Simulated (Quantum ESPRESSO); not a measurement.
## Run report: CuO, relaxation of cell and atoms (part 1 of 3)

The run: relaxation of cell and atoms of CuO (4 atoms in the cell). Method and program: Kohn-Sham DFT of a periodic cell, LDA, GBRV 1.5 LDA, no spin polarisation (Quantum ESPRESSO 7.5).

The structure derives from a Materials Project entry.

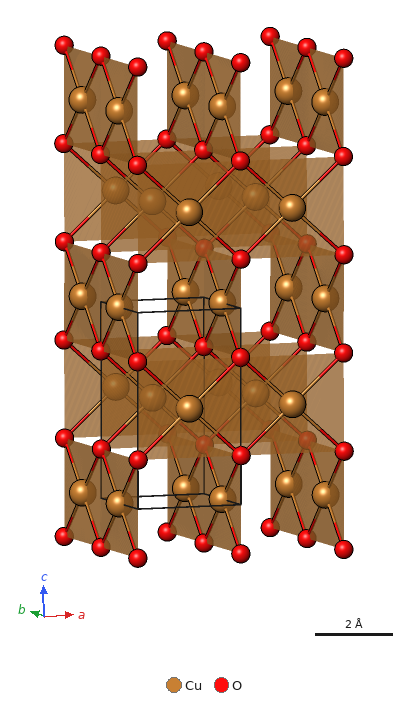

Fig. 1: The structure (polyhedral view of the cell of the calculation, repeated 2 × 2 × 2, seen slightly off an axis; polyhedra are completed across the faces of the cell). An atom can appear more than once, as a periodic image.

### The input
```
&CONTROL
  calculation = 'vc-relax'
  prefix = 'pwscf'
  outdir = './tmp'
  pseudo_dir = './pseudo'
  tprnfor = .true.
  tstress = .true.
  disk_io = 'low'
  nstep = 40
  forc_conv_thr = 0.0004
  etot_conv_thr = 1d-05
/
&SYSTEM
  ibrav = 0
  nat = 4
  ntyp = 2
  ecutwfc = 56
  ecutrho = 448
  nbnd = 34
  occupations = 'smearing'
  smearing = 'fd'
  degauss = 0.00367493
/
&ELECTRONS
  conv_thr = 8d-10
  electron_maxstep = 120
  mixing_beta = 0.5
/
&IONS
  ion_dynamics = 'bfgs'
/
&CELL
  cell_dynamics = 'bfgs'
  press = 0
  press_conv_thr = 0.3
/
ATOMIC_SPECIES
Cu    63.5460 cu_lda_v1.2.uspp.F.UPF
O     15.9990 o_lda_v1.2.uspp.F.UPF
CELL_PARAMETERS bohr
   5.4414681974    0.0000000000    0.0000000000
   0.0738368116    5.4410496527    0.0000000000
   0.0330614886    0.0325881396    9.7818634150
ATOMIC_POSITIONS bohr
Cu     0.0369184058    2.7205248263    0.0000000000
Cu     2.7372648430    0.0162940698    4.8909317075
O      5.4578081029    0.0335336635    7.3352931889
O      0.0905583946    5.4401041288    2.4465702261
K_POINTS automatic
6 6 4 0 0 0
```

Run as:
```bash
OMP_NUM_THREADS=1 pw.x -in pw.in > pw.out
```

### What the program printed
```
This program is part of the open-source Quantum ESPRESSO suite
     for quantum simulation of materials; please cite
         "P. Giannozzi et al., J. Phys.:Condens. Matter 21 395502 (2009);
         "P. Giannozzi et al., J. Phys.:Condens. Matter 29 465901 (2017);
         "P. Giannozzi et al., J. Chem. Phys. 152 154105 (2020);
          URL
     in publications or presentations arising from this work. More details at

     Message from routine setup:
     using ibrav=0 with symmetry is DISCOURAGED, use correct ibrav instead

     G-vector sticks info
     --------------------
     sticks:   dense  smooth     PW     G-vecs:    dense   smooth      PW
     Sum        1063     525    165                46397    16359    2845

     Using Slab Decomposition

     bravais-lattice index     =            0
     lattice parameter (alat)  =       5.4415  a.u.
     unit-cell volume          =     289.6146 (a.u.)^3
     number of atoms/cell      =            4
     number of atomic types    =            2
     number of electrons       =        50.00
     number of Kohn-Sham states=           34
     kinetic-energy cutoff     =      56.0000  Ry
     charge density cutoff     =     448.0000  Ry
     scf convergence threshold =      8.0E-10
     mixing beta               =       0.5000
     number of iterations used =            8  plain     mixing
     energy convergence thresh.=      1.0E-05
     force convergence thresh. =      4.0E-04
     press convergence thresh. =      3.0E-01
     Exchange-correlation= SLA  PZ   NOGX NOGC
                           (   1   1   0   0   0   0   0)
     nstep                     =           40

     celldm(1)=   5.441468  celldm(2)=   0.000000  celldm(3)=   0.000000
     celldm(4)=   0.000000  celldm(5)=   0.000000  celldm(6)=   0.000000

     crystal axes: (cart. coord. in units of alat)
               a(1) = (   1.000000   0.000000   0.000000 )
               a(2) = (   0.013569   0.999923   0.000000 )
               a(3) = (   0.006076   0.005989   1.797651 )

     reciprocal axes: (cart. coord. in units 2 pi/alat)
               b(1) = (  1.000000 -0.013570 -0.003335 )
               b(2) = (  0.000000  1.000077 -0.003332 )
               b(3) = (  0.000000  0.000000  0.556281 )

     PseudoPot. # 1 for Cu read from file:
     cu_lda_v1.2.uspp.F.UPF
     Pseudo is Ultrasoft + core correction, Zval = 19.0
     Generated by new atomic code, or converted to UPF format
     Using radial grid of  867 points,  6 beta functions with:
                l(1) =   0
                l(2) =   0
                l(3) =   1
                l(4) =   1
                l(5) =   2
                l(6) =   2
     Q(r) pseudized with  8 coefficients,  rinner =    1.150   1.150   1.150
                                                       1.150   1.150

     PseudoPot. # 2 for O  read from file:
     o_lda_v1.2.uspp.F.UPF
     Pseudo is Ultrasoft + core correction, Zval =  6.0
     Generated by new atomic code, or converted to UPF format
     Using radial grid of  737 points,  5 beta functions with:
                l(1) =   0
                l(2) =   0
                l(3) =   1
                l(4) =   1
                l(5) =   2
     Q(r) pseudized with  8 coefficients,  rinner =    0.900   0.900   0.900
                                                       0.900   0.900

     atomic species   valence    mass     pseudopotential
     Cu               19.00    63.54600     Cu( 1.00)
     O                 6.00    15.99900     O ( 1.00)

      2 Sym. Ops., with inversion, found

   Cartesian axes

     site n.     atom                  positions (alat units)
         1        Cu     tau(   1) = (   0.0067846   0.4999615   0.0000000  )
         2        Cu     tau(   2) = (   0.5030379   0.0029944   0.8988257  )
         3        O      tau(   3) = (   1.0030028   0.0061626   1.3480357  )
         4        O      tau(   4) = (   0.0166423   0.9997493   0.4496158  )

     number of k points=    76  Fermi-Dirac smearing, width (Ry)=  0.0037
                       cart. coord. in units 2pi/alat
        k(    1) = (   0.0000000   0.0000000   0.0000000), wk =   0.0138889
        k(    2) = (   0.0000000   0.0000000   0.1390703), wk =   0.0277778
        k(    3) = (   0.0000000   0.0000000  -0.2781407), wk =   0.0138889
        k(    4) = (   0.0000000   0.1666795  -0.0005553), wk =   0.0277778
        k(    5) = (   0.0000000   0.1666795   0.1385150), wk =   0.0277778
        k(    6) = (   0.0000000   0.1666795  -0.2786960), wk =   0.0277778
        k(    7) = (   0.0000000   0.1666795  -0.1396256), wk =   0.0277778
        k(    8) = (   0.0000000   0.3333590  -0.0011106), wk =   0.0277778
        k(    9) = (   0.0000000   0.3333590   0.1379598), wk =   0.0277778
        k(   10) = (   0.0000000   0.3333590  -0.2792513), wk =   0.0277778
        k(   11) = (   0.0000000   0.3333590  -0.1401809), wk =   0.0277778
        k(   12) = (   0.0000000  -0.5000385   0.0016659), wk =   0.0138889
        k(   13) = (   0.0000000  -0.5000385   0.1407362), wk =   0.0277778
        k(   14) = (   0.0000000  -0.5000385  -0.2764748), wk =   0.0138889
        k(   15) = (   0.1666667  -0.0022617  -0.0005558), wk =   0.0277778
        k(   16) = (   0.1666667  -0.0022617   0.1385146), wk =   0.0277778
        k(   17) = (   0.1666667  -0.0022617  -0.2786965), wk =   0.0277778
        k(   18) = (   0.1666667  -0.0022617  -0.1396261), wk =   0.0277778
        k(   19) = (   0.1666667   0.1644178  -0.0011111), wk =   0.0277778
        k(   20) = (   0.1666667   0.1644178   0.1379593), wk =   0.0277778
        k(   21) = (   0.1666667   0.1644178  -0.2792517), wk =   0.0277778
        k(   22) = (   0.1666667   0.1644178  -0.1401814), wk =   0.0277778
        k(   23) = (   0.1666667   0.3310973  -0.0016664), wk =   0.0277778
        k(   24) = (   0.1666667   0.3310973   0.1374040), wk =   0.0277778
        k(   25) = (   0.1666667   0.3310973  -0.2798070), wk =   0.0277778
        k(   26) = (   0.1666667   0.3310973  -0.1407367), wk =   0.0277778
        k(   27) = (   0.1666667  -0.5023002   0.0011101), wk =   0.0277778
        k(   28) = (   0.1666667  -0.5023002   0.1401804), wk =   0.0277778
        k(   29) = (   0.1666667  -0.5023002  -0.2770306), wk =   0.0277778
        k(   30) = (   0.1666667  -0.5023002  -0.1379602), wk =   0.0277778
        k(   31) = (   0.1666667  -0.3356207   0.0005548), wk =   0.0277778
        k(   32) = (   0.1666667  -0.3356207   0.1396251), wk =   0.0277778
        k(   33) = (   0.1666667  -0.3356207  -0.2775859), wk =   0.0277778
        k(   34) = (   0.1666667  -0.3356207  -0.1385155), wk =   0.0277778
        k(   35) = (   0.1666667  -0.1689412  -0.0000005), wk =   0.0277778
        k(   36) = (   0.1666667  -0.1689412   0.1390699), wk =   0.0277778
        k(   37) = (   0.1666667  -0.1689412  -0.2781412), wk =   0.0277778
        k(   38) = (   0.1666667  -0.1689412  -0.1390708), wk =   0.0277778
        k(   39) = (   0.3333333  -0.0045234  -0.0011116), wk =   0.0277778
        k(   40) = (   0.3333333  -0.0045234   0.1379588), wk =   0.0277778
        k(   41) = (   0.3333333  -0.0045234  -0.2792522), wk =   0.0277778
        k(   42) = (   0.3333333  -0.0045234  -0.1401819), wk =   0.0277778
        k(   43) = (   0.3333333   0.1621560  -0.0016668), wk =   0.0277778
        k(   44) = (   0.3333333   0.1621560   0.1374035), wk =   0.0277778
        k(   45) = (   0.3333333   0.1621560  -0.2798075), wk =   0.0277778
        k(   46) = (   0.3333333   0.1621560  -0.1407372), wk =   0.0277778
        k(   47) = (   0.3333333   0.3288355  -0.0022221), wk =   0.0277778
        k(   48) = (   0.3333333   0.3288355   0.1368482), wk =   0.0277778
        k(   49) = (   0.3333333   0.3288355  -0.2803628), wk =   0.0277778
        k(   50) = (   0.3333333   0.3288355  -0.1412925), wk =   0.0277778
        k(   51) = (   0.3333333  -0.5045619   0.0005543), wk =   0.0277778
        k(   52) = (   0.3333333  -0.5045619   0.1396247), wk =   0.0277778
        k(   53) = (   0.3333333  -0.5045619  -0.2775864), wk =   0.0277778
        k(   54) = (   0.3333333  -0.5045619  -0.1385160), wk =   0.0277778
        k(   55) = (   0.3333333  -0.3378824  -0.0000010), wk =   0.0277778
        k(   56) = (   0.3333333  -0.3378824   0.1390694), wk =   0.0277778
        k(   57) = (   0.3333333  -0.3378824  -0.2781417), wk =   0.0277778
        k(   58) = (   0.3333333  -0.3378824  -0.1390713), wk =   0.0277778
        k(   59) = (   0.3333333  -0.1712029  -0.0005563), wk =   0.0277778
        k(   60) = (   0.3333333  -0.1712029   0.1385141), wk =   0.0277778
        k(   61) = (   0.3333333  -0.1712029  -0.2786969), wk =   0.0277778
        k(   62) = (   0.3333333  -0.1712029  -0.1396266), wk =   0.0277778
        k(   63) = (  -0.5000000   0.0067852   0.0016673), wk =   0.0138889
        k(   64) = (  -0.5000000   0.0067852   0.1407377), wk =   0.0277778
        k(   65) = (  -0.5000000   0.0067852  -0.2764733), wk =   0.0138889
        k(   66) = (  -0.5000000   0.1734646   0.0011120), wk =   0.0277778
        k(   67) = (  -0.5000000   0.1734646   0.1401824), wk =   0.0277778
        k(   68) = (  -0.5000000   0.1734646  -0.2770286), wk =   0.0277778
        k(   69) = (  -0.5000000   0.1734646  -0.1379583), wk =   0.0277778
        k(   70) = (  -0.5000000   0.3401441   0.0005568), wk =   0.0277778
        k(   71) = (  -0.5000000   0.3401441   0.1396271), wk =   0.0277778
        k(   72) = (  -0.5000000   0.3401441  -0.2775839), wk =   0.0277778
        k(   73) = (  -0.5000000   0.3401441  -0.1385136), wk =   0.0277778
        k(   74) = (  -0.5000000  -0.4932533   0.0033332), wk =   0.0138889
        k(   75) = (  -0.5000000  -0.4932533   0.1424035), wk =   0.0277778
        k(   76) = (  -0.5000000  -0.4932533  -0.2748075), wk =   0.0138889

     Dense  grid:    46397 G-vectors     FFT dimensions: (  40,  40,  72)

     Smooth grid:    16359 G-vectors     FFT dimensions: (  25,  25,  48)

     Check: negative core charge=   -0.000002

     Initial potential from superposition of free atoms

     starting charge      48.0000, renormalised to      50.0000
     Starting wfcs are   34 randomized atomic wfcs

     Self-consistent Calculation

     iteration #  1     ecut=    56.00 Ry     beta= 0.50
     Davidson diagonalization with overlap
     ethr =  1.00E-02,  avg # of iterations =  4.3

     total energy              =    -868.63625782 Ry
     estimated scf accuracy    <       5.39115444 Ry

     iteration #  2     ecut=    56.00 Ry     beta= 0.50
     Davidson diagonalization with overlap
     ethr =  1.00E-02,  avg # of iterations =  3.0

     total energy              =    -870.57013132 Ry
     estimated scf accuracy    <       9.87424272 Ry

     iteration #  3     ecut=    56.00 Ry     beta= 0.50
     Davidson diagonalization with overlap
     ethr =  1.00E-02,  avg # of iterations =  2.0

     total energy              =    -871.51922697 Ry
     estimated scf accuracy    <       0.43213445 Ry

     iteration #  4     ecut=    56.00 Ry     beta= 0.50
     Davidson diagonalization with overlap
     ethr =  8.64E-04,  avg # of iterations =  2.2

     total energy              =    -871.56324066 Ry
     estimated scf accuracy    <       0.05343996 Ry

     iteration #  5     ecut=    56.00 Ry     beta= 0.50
     Davidson diagonalization with overlap
     ethr =  1.07E-04,  avg # of iterations =  2.9

     total energy              =    -871.55808403 Ry
     estimated scf accuracy    <       0.03020995 Ry

     iteration #  6     ecut=    56.00 Ry     beta= 0.50
     Davidson diagonalization with overlap
     ethr =  6.04E-05,  avg # of iterations =  2.0

     total energy              =    -871.55908846 Ry
     estimated scf accuracy    <       0.00697873 Ry

     iteration #  7     ecut=    56.00 Ry     beta= 0.50
     Davidson diagonalization with overlap
     ethr =  1.40E-05,  avg # of iterations =  3.2

     total energy              =    -871.55865467 Ry
     estimated scf accuracy    <       0.00328351 Ry

     iteration #  8     ecut=    56.00 Ry     beta= 0.50
     Davidson diagonalization with overlap
     ethr =  6.57E-06,  avg # of iterations =  2.1

     total energy              =    -871.55939254 Ry
     estimated scf accuracy    <       0.00036088 Ry

     iteration #  9     ecut=    56.00 Ry     beta= 0.50
     Davidson diagonalization with overlap
     ethr =  7.22E-07,  avg # of iterations =  2.7

     total energy              =    -871.55926358 Ry
     estimated scf accuracy    <       0.00079103 Ry

     iteration # 10     ecut=    56.00 Ry     beta= 0.50
     Davidson diagonalization with overlap
     ethr =  7.22E-07,  avg # of iterations =  1.6

     total energy              =    -871.55929629 Ry
     estimated scf accuracy    <       0.00008942 Ry

[... 112 further cycles ...]
     iteration #  9     ecut=    56.00 Ry     beta= 0.50
     Davidson diagonalization with overlap
     ethr =  1.91E-06,  avg # of iterations =  1.0

     total energy              =    -871.56237720 Ry
     estimated scf accuracy    <       0.00052246 Ry

     iteration # 10     ecut=    56.00 Ry     beta= 0.50
     Davidson diagonalization with overlap
     ethr =  1.04E-06,  avg # of iterations =  1.8

     total energy              =    -871.56243137 Ry
     estimated scf accuracy    <       0.00001485 Ry

     iteration # 11     ecut=    56.00 Ry     beta= 0.50
     Davidson diagonalization with overlap
     ethr =  2.97E-08,  avg # of iterations =  3.0

     total energy              =    -871.56243334 Ry
     estimated scf accuracy    <       0.00000532 Ry

     iteration # 12     ecut=    56.00 Ry     beta= 0.50
     Davidson diagonalization with overlap
     ethr =  1.06E-08,  avg # of iterations =  2.0

     total energy              =    -871.56243443 Ry
     estimated scf accuracy    <       0.00000012 Ry

     iteration # 13     ecut=    56.00 Ry     beta= 0.50
     Davidson diagonalization with overlap
     ethr =  2.41E-10,  avg # of iterations =  3.1

     total energy              =    -871.56243437 Ry
     estimated scf accuracy    <       0.00000039 Ry

     iteration # 14     ecut=    56.00 Ry     beta= 0.50
     Davidson diagonalization with overlap
     ethr =  2.41E-10,  avg # of iterations =  2.0

     total energy              =    -871.56243438 Ry
     estimated scf accuracy    <       0.00000005 Ry

     iteration # 15     ecut=    56.00 Ry     beta= 0.50
     Davidson diagonalization with overlap
     ethr =  9.28E-11,  avg # of iterations =  2.0

     total energy              =    -871.56243439 Ry
     estimated scf accuracy    <          3.3E-09 Ry

     iteration # 16     ecut=    56.00 Ry     beta= 0.50
     Davidson diagonalization with overlap
     ethr =  6.64E-12,  avg # of iterations =  2.0

     total energy              =    -871.56243439 Ry
     estimated scf accuracy    <          2.5E-09 Ry

     iteration # 17     ecut=    56.00 Ry     beta= 0.50
     Davidson diagonalization with overlap
     ethr =  5.09E-12,  avg # of iterations =  1.6

     total energy              =    -871.56243439 Ry
     estimated scf accuracy    <          2.7E-10 Ry

     iteration # 18     ecut=    56.00 Ry     beta= 0.50
     Davidson diagonalization with overlap
     ethr =  5.47E-13,  avg # of iterations =  2.1

     End of self-consistent calculation

          k = 0.0000 0.0000 0.0000 (  1983 PWs)   bands (ev):

  -100.7159-100.7152 -58.6696 -58.6691 -58.6298 -58.6214 -58.3592 -58.3588
    -8.8030  -7.2556   2.4178   5.4115   5.4189   7.1825   7.5884   7.5895
     7.6771   8.0213   8.4780   8.7368   8.7396   8.7646   8.8638   9.2310
    12.1188  12.1273  12.9710  17.4517  18.8502  24.8353  26.1060  26.1118
    26.2988  27.7266

          k = 0.0002 0.0002 0.1421 (  1969 PWs)   bands (ev):

  -100.7158-100.7152 -58.6696 -58.6691 -58.6286 -58.6227 -58.3592 -58.3588
    -8.6161  -7.5347   3.0760   5.4379   5.4433   6.6678   7.3058   7.3066
     7.3998   7.6711   8.7085   8.7792   8.8492   9.0820   9.2148   9.2183
    11.8386  11.8457  13.7060  16.3442  20.4953  25.0081  25.4083  26.4533
    26.4564  26.6403

          k =-0.0004-0.0004-0.2842 (  1982 PWs)   bands (ev):
```

Cost: the LDA cell relaxation behind this (4 atoms in its input) took 7.6 min of wall time on one thread of AMD EPYC 9R45 (Zen 5). The host was shared with other jobs.
